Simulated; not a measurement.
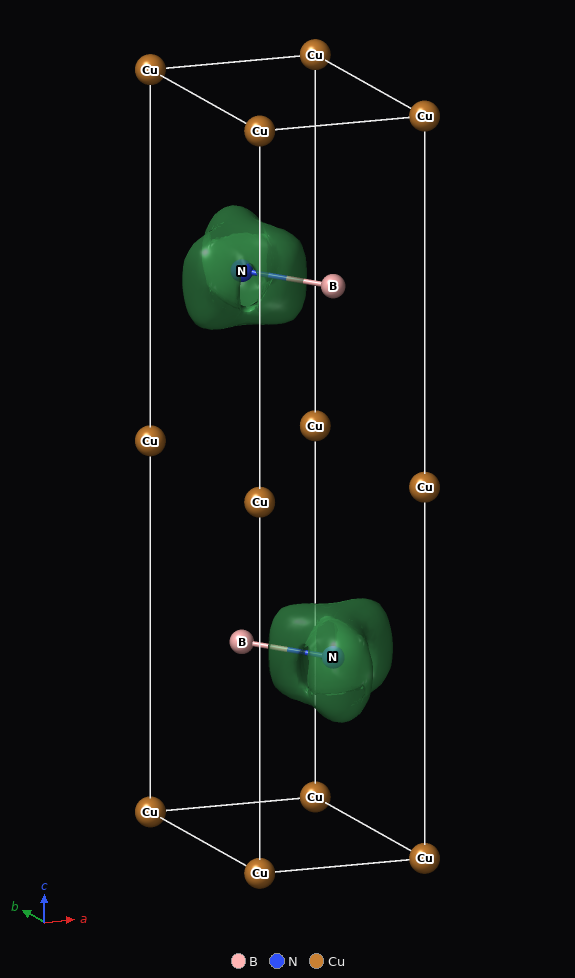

CuBN. Isosurface of the ELF at 0.75 (green), seen at an oblique angle. Core shells and regions of very low density are left out. Sticks mark near contacts.

Space group P6₃/mmc; computed without spin polarisation.

All numbers below come from an electronic-structure code, DFT PBE+D3(BJ), scalar-relativistic, plane waves, PAW.

In a PAW calculation such maps are meaningful between the atoms, not at the nuclei.

> What do the ELF domains correspond to?

The ELF exceeds this value in two regions on N in which the atom's valence shell and bonds are merged, counted in one cell of 6 atoms. Regions shared between cells count once.

Values along the shortest contacts:
B–N (1.44 Å): the ELF peaks at about 0.95 between the atoms. Cu–Cu (2.49 Å): the ELF is about 0.25 at the midpoint; no localised pair shows between them.

Run time: the PBE+D3(BJ) cell relaxation behind this (6 atoms in its input) took 9.7 s on 2 threads of Arm Neoverse V1, with a peak memory of 0.42 GiB. The host was shared, so the time is rough. The program was a development build.
